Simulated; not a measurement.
# O vacancy in Li₂Si₂O₅: how the atoms around it move

An O vacancy in Li₂Si₂O₅, a crystal with space group Ccc2: charge state −1, in a supercell of 71 atoms whose total spin moment was set to 1 μB. The atoms were relaxed with PBEsol.

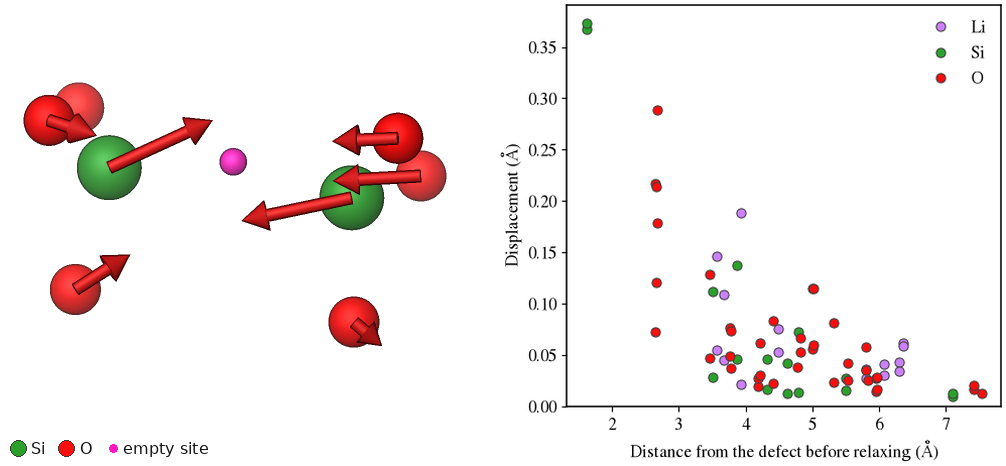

Left: the surroundings of the defect before relaxing, with arrows 4 times as long as the displacements. Right: how far each atom moves.

The nearest neighbours of the empty site are two Si. Their distance from it shrinks from 1.62 to 1.30 Å on average. The largest displacement is 0.37 Å; beyond 3.9 Å, half the shortest distance between a defect and its periodic image, no atom moves by more than 0.12 Å.

Measured cost: 3.4 min on 4 threads of Arm Neoverse V2, shared host (relaxation of atoms, PBEsol, spin-polarised, Li16Si16O39, 71 atoms, charge -1, k-mesh 1×1×1, cutoff 420 eV).
